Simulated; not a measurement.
# Osmium: reflectivity from infrared to ultraviolet

Osmium (Os) in the hexagonal space group P6₃/mmc, with a = 2.734 Å and c = 4.320 Å. The program computed the response with r²SCAN, from independent transitions between the bands, on a mesh of 15 × 15 × 8 k-points. The carriers enter as a Drude term with a damping of 0.03 eV, which is set by hand. The field points along the optic axis.

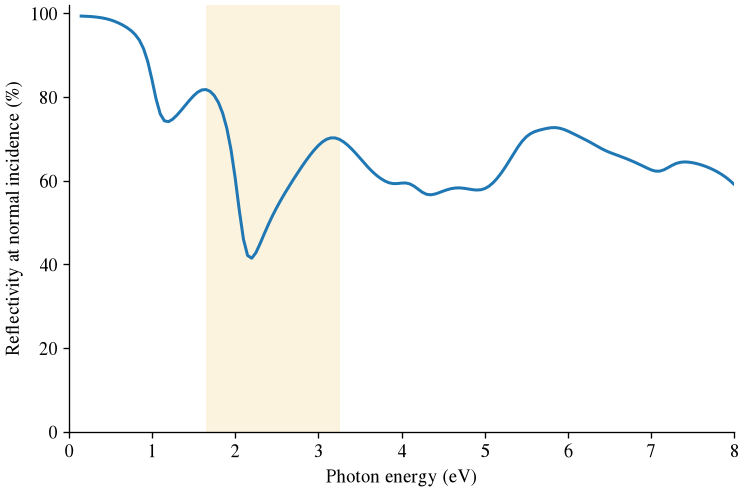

At 0.5 eV the metal reflects 98 % of the light. Within the visible range (shaded) the value runs between 42 and 82 %. The carriers alone would have a plasma energy of 9.6 eV; transitions between bands shape the curve as well.

Local fields are left out. Spin–orbit coupling, sizeable for Os, isn't included.

The run (SCF and optical response, r2SCAN, Os, 2 atoms, k-mesh 12×12×7, cutoff 500 eV, dense mesh 15×15×8) took 77 s on 4 threads of Intel Xeon Platinum 8375C at 2.90GHz (Ice Lake), shared host.
